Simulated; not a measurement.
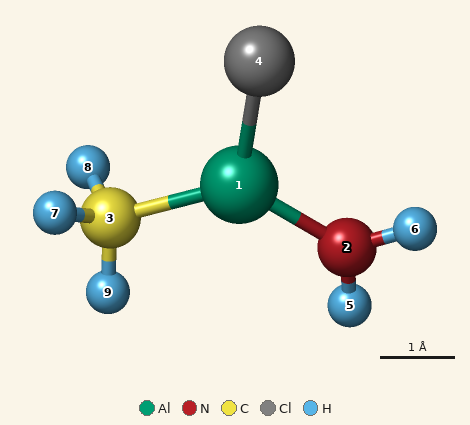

**Figure 1.** The starting structure (ball-and-stick view, seen at a tilt; atoms are numbered from 1 in the order of the input). Sticks mark near contacts. Bond lengths as drawn: Al–C 1.94 Å, Al–Cl 2.11 Å, Al–N 1.76 Å, C–H 1.09 Å and H–N 1.01 Å.

## Geometry relaxation, with input and output: CH₅AlClN

System: CH₅AlClN.
Method: RKS PBE0-D4/def2-TZVP.

Figures and captions count atoms from 1; the log counts them from 0 in places.

## Input
```yaml
crystal:
  periodic: [false, false, false]
  atoms:
    - {symbol: Al, position_ang: [-0.020813, 0.646961, 0.142484]}
    - {symbol: N, position_ang: [1.715232, 0.567684, 0.435226]}
    - {symbol: C, position_ang: [-0.890769, -0.192877, -1.370401]}
    - {symbol: Cl, position_ang: [-1.118859, 1.859580, 1.474310]}
    - {symbol: H, position_ang: [2.374517, 0.072191, -0.141985]}
    - {symbol: H, position_ang: [2.189622, 1.039538, 1.187467]}
    - {symbol: H, position_ang: [-1.843524, -0.642248, -1.078315]}
    - {symbol: H, position_ang: [-1.110255, 0.543034, -2.149785]}
    - {symbol: H, position_ang: [-0.269315, -0.973282, -1.817328]}
basis:
  gaussian: {orbitals: def2-TZVP}
hamiltonian: {xc: pbe0, dispersion: d4}
relax: {f_tol: 0.005, max_steps: 200}
```

Launched with:
```bash
dft run in.yaml --threads 4 --pin off --events-out ev --progress --plain --max-ram 9574MiB
```

## What the program printed
```
Functional definition: PBE0
  name "PBE0"
  cite "Adamo & Barone, J. Chem. Phys. 110, 6158 (1999) doi:10.1063/1.478522"
  cite "Perdew, Burke & Ernzerhof, Phys. Rev. Lett. 77, 3865 (1996) doi:10.1103/PhysRevLett.77.3865"
  parent pbe
  parameter a = 0.25
  parameter kappa = 0.804
  parameter beta = 0.06672455060314922
  exchange = (1 - a)*pbe_x(kappa = kappa, mu = beta*pi^2/3) + a*exact_x
  correlation = pbe_c(beta = beta)
1102 factors; their error is unknown
mean field evaluation 1: about -21710.5723 eV, gradient 7.8e1 eV
mean field evaluation 2: about -21697.0190 eV, gradient 1.0e2 eV
mean field evaluation 4: about -21722.7489 eV, gradient 6.5e0 eV
mean field evaluation 8: about -21722.8432 eV, gradient 5.6e-2 eV
mean field evaluation 16: about -21722.8905 eV, gradient 4.6e-5 eV
mean field -21722.89052597 eV, -798.3015025253 hartree, gradient 4.6e-5 eV, S^2 0.000000; 0 other end points of the search recorded, 0 dependent functions left out
the calculation of the forces begins
reference -21722.89055745 eV, -798.3015036823 hartree; 24, 24 occupied and 142, 142 virtual orbitals, 1102 factors
relax step   1: F+E_penalty+E_count = -21723.03185060 eV  Δ(F+E_penalty+E_count) = +0.000e0 eV  max|allowed force component| = 1.564e-1 eV/Å  Δτ_max = 0.0000 Å  (27 SCF iters, accepted)
these checks for a lower state are left out or cut short: starts, cluster_reference, orbital_swaps, neighbouring_geometries, increment
1102 factors; their error is unknown
mean field -21722.89429250 eV, -798.3016409427 hartree, gradient 1.3e-5 eV, S^2 0.000000; 0 other end points of the search recorded, 0 dependent functions left out
[... from here on the field's lines of each further geometry are left out, up to the last ...]
relax step   2: F+E_penalty+E_count = -21723.03562249 eV  Δ(F+E_penalty+E_count) = -3.772e-3 eV  max|allowed force component| = 3.073e-2 eV/Å  Δτ_max = 0.0455 Å  (30 SCF iters, accepted)
relax step   3: F+E_penalty+E_count = -21723.03584021 eV  Δ(F+E_penalty+E_count) = -2.177e-4 eV  max|allowed force component| = 2.356e-2 eV/Å  Δτ_max = 0.0049 Å  (31 SCF iters, accepted)
relax step   4: F+E_penalty+E_count = -21723.03593044 eV  Δ(F+E_penalty+E_count) = -9.023e-5 eV  max|allowed force component| = 1.356e-2 eV/Å  Δτ_max = 0.0262 Å  (30 SCF iters, accepted)
relax step   5: F+E_penalty+E_count = -21723.03629883 eV  Δ(F+E_penalty+E_count) = -3.684e-4 eV  max|allowed force component| = 2.396e-2 eV/Å  Δτ_max = 0.0247 Å  (31 SCF iters, accepted)
relax step   6: F+E_penalty+E_count = -21723.03648074 eV  Δ(F+E_penalty+E_count) = -1.819e-4 eV  max|allowed force component| = 2.622e-2 eV/Å  Δτ_max = 0.0344 Å  (30 SCF iters, accepted)
relax step   7: F+E_penalty+E_count = -21723.03659468 eV  Δ(F+E_penalty+E_count) = -1.139e-4 eV  max|allowed force component| = 2.804e-2 eV/Å  Δτ_max = 0.0186 Å  (30 SCF iters, accepted)
relax step   8: F+E_penalty+E_count = -21723.03677701 eV  Δ(F+E_penalty+E_count) = -1.823e-4 eV  max|allowed force component| = 3.288e-2 eV/Å  Δτ_max = 0.0325 Å  (30 SCF iters, accepted)
relax step   9: F+E_penalty+E_count = -21723.03687884 eV  Δ(F+E_penalty+E_count) = -1.018e-4 eV  max|allowed force component| = 2.831e-2 eV/Å  Δτ_max = 0.0177 Å  (31 SCF iters, accepted)
relax step  10: F+E_penalty+E_count = -21723.03695989 eV  Δ(F+E_penalty+E_count) = -8.105e-5 eV  max|allowed force component| = 1.845e-2 eV/Å  Δτ_max = 0.0238 Å  (31 SCF iters, accepted)
relax step  11: F+E_penalty+E_count = -21723.03680909 eV  Δ(F+E_penalty+E_count) = +1.508e-4 eV  max|allowed force component| = 3.459e-2 eV/Å  Δτ_max = 0.0437 Å  (30 SCF iters, rejected (line search))
relax step  12: F+E_penalty+E_count = -21723.03699897 eV  Δ(F+E_penalty+E_count) = -3.907e-5 eV  max|allowed force component| = 1.539e-2 eV/Å  Δτ_max = 0.0207 Å  (31 SCF iters, accepted)
relax step  13: F+E_penalty+E_count = -21723.03697945 eV  Δ(F+E_penalty+E_count) = +1.951e-5 eV  max|allowed force component| = 1.552e-2 eV/Å  Δτ_max = 0.0113 Å  (31 SCF iters, rejected (line search))
the calculation of the forces begins
reference -21722.89564516 eV, -798.3016906521 hartree; 24, 24 occupied and 142, 142 virtual orbitals, 1102 factors
relax step  14: F+E_penalty+E_count = -21723.03702753 eV  Δ(F+E_penalty+E_count) = -2.856e-5 eV  max|allowed force component| = 3.774e-3 eV/Å  Δτ_max = 0.0054 Å  (32 SCF iters, accepted)
```

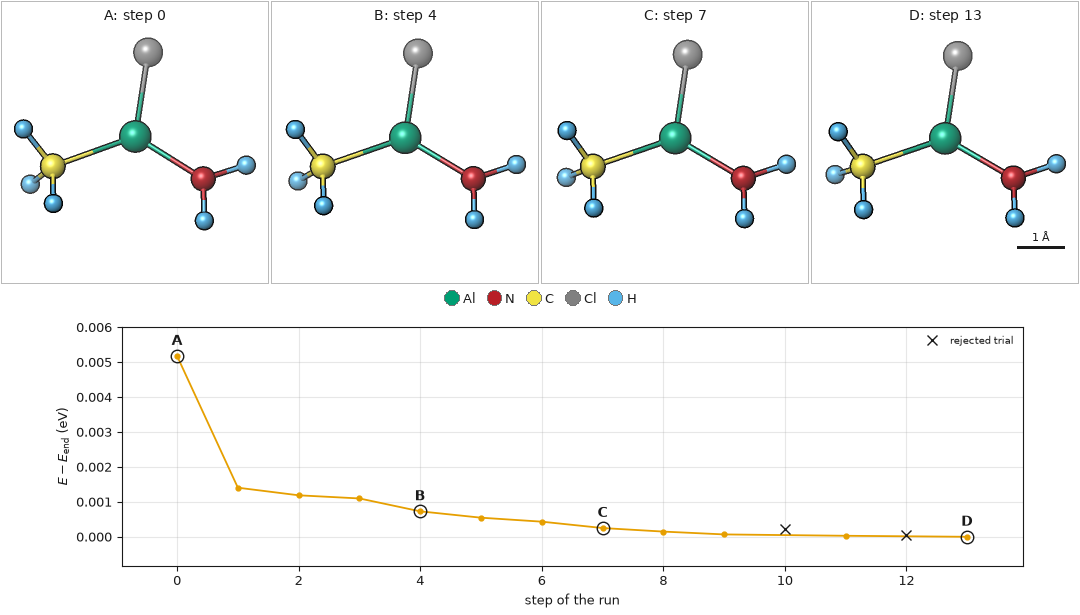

**Figure 2.** Frames of the relaxation (ball-and-stick view, seen at a tilt) above the curves, on which the letters mark them (the first geometry is step 0 here and step 1 in the log).

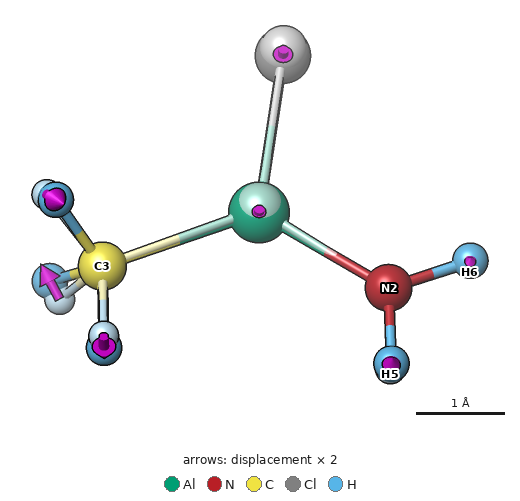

**Figure 3.** Start (faint) and end (solid) with the displacements as pink arrows, magnified 2 times (ball-and-stick view, seen at a tilt). The two geometries are laid on each other by the best rigid fit. The atom that moves furthest after the best rigid fit is H8 (0.24 Å). Largest moves by element: H 0.24 Å, Cl 0.14 Å, Al 0.08 Å, N 0.04 Å, C 0.01 Å. The energy falls by 0.005 eV in 13 geometry steps. Largest force component: 0.16 eV/Å at the start, 0.0038 eV/Å at the end. The line search rejected the trial steps at points 10, 12 (counted from 0) and went back. (Atoms are counted from 1 in the order of the input.)

```
1102 factors; their error is unknown
mean field -21722.89561365 eV, -798.3016894942 hartree, gradient 3.5e-5 eV, S^2 0.000000; 1 other end points of the search recorded, 0 dependent functions left out
the calculation of the forces begins
reference -21722.89564516 eV, -798.3016906521 hartree; 24, 24 occupied and 142, 142 virtual orbitals, 1102 factors
Total energy: -21723.03705904 eV, -798.3068875163 hartree
Atom 0 at    -0.004715     0.707323     0.095703 Å, force     0.002327    -0.000349    -0.000478 eV/Å
Atom 1 at     1.709452     0.539408     0.457516 Å, force     0.000150     0.001537     0.003774 eV/Å
Atom 2 at    -0.887953    -0.183970    -1.379234 Å, force     0.000436     0.000205    -0.000742 eV/Å
Atom 3 at    -1.090223     1.969555     1.387044 Å, force     0.000052    -0.000061    -0.000366 eV/Å
Atom 4 at     2.356816    -0.027193    -0.065374 Å, force    -0.002351     0.000822    -0.000743 eV/Å
Atom 5 at     2.178270     0.998866     1.221123 Å, force    -0.000128    -0.001525    -0.001965 eV/Å
Atom 6 at    -1.704888    -0.815687    -1.019280 Å, force    -0.000317    -0.000607     0.000482 eV/Å
Atom 7 at    -1.330084     0.544554    -2.064789 Å, force    -0.000226     0.000349     0.000190 eV/Å
Atom 8 at    -0.200840    -0.812273    -1.951036 Å, force     0.000057    -0.000370    -0.000154 eV/Å
Dipole moment:     0.330557    -0.269049    -0.240868 e Å
```

## Trajectory as extended XYZ (Å, eV, eV/Å), 11 of the 14 frames kept, from step=1 to step=14
```
9
Properties=species:S:1:pos:R:3:forces:R:3 step=1 energy=-21723.03185
Al   -0.0208    0.6470    0.1425    0.0649   0.1564  -0.0687
N     1.7152    0.5677    0.4352   -0.0628  -0.0084   0.0038
C    -0.8908   -0.1929   -1.3704   -0.0128  -0.0844   0.0344
Cl   -1.1189    1.8596    1.4743    0.0168  -0.0621   0.0028
H     2.3745    0.0722   -0.1420   -0.0048  -0.0229   0.0065
H     2.1896    1.0395    1.1875   -0.0026  -0.0030   0.0123
H    -1.8435   -0.6422   -1.0783   -0.0006  -0.0012  -0.0139
H    -1.1103    0.5430   -2.1498    0.0065   0.0191   0.0229
H    -0.2693   -0.9733   -1.8173   -0.0045   0.0064   0.0000
9
Properties=species:S:1:pos:R:3:forces:R:3 step=2 energy=-21723.03562
Al   -0.0137    0.6835    0.1164    0.0265  -0.0251   0.0298
N     1.7153    0.5707    0.4340   -0.0100  -0.0105  -0.0307
C    -0.8909   -0.1917   -1.3725   -0.0039  -0.0057  -0.0084
Cl   -1.1166    1.8596    1.4740    0.0100  -0.0016  -0.0157
H     2.3700    0.0413   -0.1195   -0.0288   0.0209   0.0177
H     2.1886    1.0359    1.1914   -0.0042  -0.0025   0.0039
H    -1.8264   -0.6673   -1.0647    0.0250   0.0211   0.0039
H    -1.1442    0.5421   -2.1441   -0.0096  -0.0173  -0.0059
H    -0.2562   -0.9535   -1.8332   -0.0050   0.0208   0.0053
9
Properties=species:S:1:pos:R:3:forces:R:3 step=4 energy=-21723.03593
Al   -0.0104    0.6856    0.1130   -0.0119  -0.0037  -0.0023
N     1.7154    0.5682    0.4362    0.0136  -0.0041   0.0065
C    -0.8903   -0.1913   -1.3732    0.0124   0.0135  -0.0008
Cl   -1.1133    1.8785    1.4546    0.0024  -0.0022   0.0035
H     2.3726    0.0503   -0.1237   -0.0069  -0.0081   0.0040
H     2.1835    1.0115    1.2098   -0.0043   0.0099  -0.0077
H    -1.8112   -0.6844   -1.0514    0.0029  -0.0030   0.0038
H    -1.1717    0.5404   -2.1365   -0.0048  -0.0045  -0.0052
H    -0.2487   -0.9382   -1.8471   -0.0035   0.0023  -0.0019
9
Properties=species:S:1:pos:R:3:forces:R:3 step=5 energy=-21723.03630
Al   -0.0100    0.6880    0.1111    0.0031   0.0091   0.0118
N     1.7145    0.5651    0.4413   -0.0062  -0.0178  -0.0240
C    -0.8890   -0.1890   -1.3751   -0.0013   0.0026   0.0013
Cl   -1.1105    1.8867    1.4493   -0.0027   0.0014  -0.0003
H     2.3651    0.0306   -0.1109    0.0036   0.0054   0.0119
H     2.1871    1.0197    1.2051   -0.0016   0.0024   0.0010
H    -1.7968   -0.7016   -1.0469   -0.0022  -0.0039   0.0051
H    -1.1933    0.5421   -2.1298   -0.0023   0.0071  -0.0019
H    -0.2412   -0.9211   -1.8625    0.0096  -0.0064  -0.0048
9
Properties=species:S:1:pos:R:3:forces:R:3 step=6 energy=-21723.03648
Al   -0.0082    0.6934    0.1073   -0.0063   0.0128   0.0112
N     1.7135    0.5600    0.4457   -0.0017  -0.0199  -0.0256
C    -0.8876   -0.1869   -1.3765   -0.0218  -0.0044  -0.0217
Cl   -1.1085    1.9036    1.4353   -0.0018   0.0031  -0.0003
H     2.3606    0.0152   -0.1006    0.0089   0.0077   0.0122
H     2.1877    1.0155    1.2080   -0.0009   0.0012   0.0024
H    -1.7766   -0.7267   -1.0365    0.0231   0.0079  -0.0113
H    -1.2256    0.5442   -2.1182    0.0116  -0.0188   0.0262
H    -0.2293   -0.8977   -1.8829   -0.0109   0.0103   0.0069
9
Properties=species:S:1:pos:R:3:forces:R:3 step=7 energy=-21723.03660
Al   -0.0077    0.6963    0.1057   -0.0103   0.0104   0.0073
N     1.7128    0.5566    0.4474    0.0002  -0.0142  -0.0175
C    -0.8871   -0.1862   -1.3768   -0.0233  -0.0070  -0.0227
Cl   -1.1077    1.9140    1.4273    0.0013   0.0020  -0.0008
H     2.3590    0.0081   -0.0959    0.0094   0.0046   0.0080
H     2.1872    1.0119    1.2097   -0.0010   0.0018   0.0030
H    -1.7653   -0.7409   -1.0321    0.0275   0.0109  -0.0156
H    -1.2423    0.5452   -2.1103    0.0134  -0.0235   0.0280
H    -0.2231   -0.8845   -1.8934   -0.0172   0.0150   0.0103
9
Properties=species:S:1:pos:R:3:forces:R:3 step=9 energy=-21723.03688
Al   -0.0072    0.7022    0.1018   -0.0029   0.0018   0.0012
N     1.7105    0.5476    0.4519    0.0026  -0.0030  -0.0008
C    -0.8874   -0.1855   -1.3774   -0.0184  -0.0099  -0.0191
Cl   -1.0996    1.9440    1.4073    0.0029  -0.0020  -0.0024
H     2.3574   -0.0091   -0.0820    0.0011  -0.0013  -0.0007
H     2.1832    1.0038    1.2150   -0.0035   0.0031   0.0016
H    -1.7362   -0.7807   -1.0261    0.0283   0.0176  -0.0134
H    -1.2860    0.5467   -2.0870    0.0110  -0.0246   0.0205
H    -0.2090   -0.8483   -1.9218   -0.0210   0.0183   0.0131
9
Properties=species:S:1:pos:R:3:forces:R:3 step=10 energy=-21723.03696
Al   -0.0062    0.7043    0.0993    0.0013  -0.0039   0.0007
N     1.7095    0.5412    0.4562    0.0036   0.0061  -0.0010
C    -0.8878   -0.1847   -1.3780   -0.0118  -0.0063  -0.0184
Cl   -1.0949    1.9564    1.3979    0.0014   0.0003  -0.0013
H     2.3574   -0.0187   -0.0733   -0.0036  -0.0005  -0.0002
H     2.1814    1.0044    1.2156   -0.0035  -0.0030   0.0012
H    -1.7216   -0.7984   -1.0238    0.0175   0.0130  -0.0065
H    -1.3072    0.5465   -2.0762    0.0081  -0.0173   0.0158
H    -0.2045   -0.8304   -1.9361   -0.0132   0.0117   0.0096
9
Properties=species:S:1:pos:R:3:forces:R:3 step=11 energy=-21723.03681 accepted=F
Al   -0.0046    0.7073    0.0952    0.0130   0.0105  -0.0116
N     1.7104    0.5416    0.4551    0.0076  -0.0121   0.0216
C    -0.8888   -0.1842   -1.3789   -0.0194  -0.0124  -0.0346
Cl   -1.0852    1.9813    1.3789   -0.0021  -0.0041   0.0034
H     2.3579   -0.0329   -0.0595   -0.0156   0.0105   0.0029
H     2.1746    0.9928    1.2269   -0.0032  -0.0014  -0.0175
H    -1.6953   -0.8308   -1.0184    0.0249   0.0213  -0.0110
H    -1.3460    0.5447   -2.0561    0.0167  -0.0292   0.0289
H    -0.1971   -0.7992   -1.9615   -0.0220   0.0169   0.0179
9
Properties=species:S:1:pos:R:3:forces:R:3 step=13 energy=-21723.03698 accepted=F
Al   -0.0052    0.7051    0.0971    0.0065   0.0155  -0.0106
N     1.7093    0.5386    0.4581   -0.0010  -0.0020   0.0069
C    -0.8881   -0.1842   -1.3793    0.0059  -0.0007   0.0120
Cl   -1.0886    1.9747    1.3830   -0.0007  -0.0055   0.0022
H     2.3572   -0.0272   -0.0651   -0.0031  -0.0006   0.0008
H     2.1774    0.9969    1.2229    0.0004  -0.0010  -0.0033
H    -1.7012   -0.8201   -1.0192   -0.0096  -0.0095   0.0016
H    -1.3348    0.5445   -2.0610   -0.0042   0.0106  -0.0054
H    -0.2000   -0.8077   -1.9547    0.0058  -0.0069  -0.0041
9
Properties=species:S:1:pos:R:3:forces:R:3 step=14 energy=-21723.03703
Al   -0.0047    0.7073    0.0957    0.0023  -0.0003  -0.0005
N     1.7095    0.5394    0.4575    0.0001   0.0015   0.0038
C    -0.8880   -0.1840   -1.3792    0.0004   0.0002  -0.0007
Cl   -1.0902    1.9696    1.3870    0.0001  -0.0001  -0.0004
H     2.3568   -0.0272   -0.0654   -0.0024   0.0008  -0.0007
H     2.1783    0.9989    1.2211   -0.0001  -0.0015  -0.0020
H    -1.7049   -0.8157   -1.0193   -0.0003  -0.0006   0.0005
H    -1.3301    0.5446   -2.0648   -0.0002   0.0003   0.0002
H    -0.2008   -0.8123   -1.9510    0.0001  -0.0004  -0.0002
```

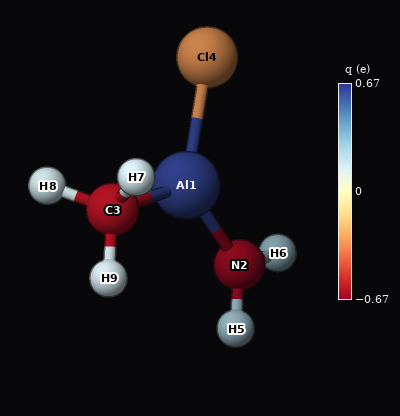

**Figure 4.** Mulliken charges, as the colour of each atom (ball-and-stick view, seen at a tilt; atoms are numbered from 1 in the order of the input). By element: Al +0.62, N −0.64, C −0.61, Cl −0.30 and H +0.14 to +0.24 e.

## Summary

```tsv
quantity	value
outcome	converged
total energy	−21723.0371 eV
mean-field energy	−21722.8956 eV
dispersion energy	−0.1414 eV
SCF solution under orbital rotations	stable
largest force (length of the vector) at the end	0.004 eV/Å
dipole moment	2.35 D
hardware	4 threads of Arm Neoverse V1, 23 GiB of memory available, shared host
wall time	33 s (CPU time 2 min)
peak memory	0.49 GiB
```
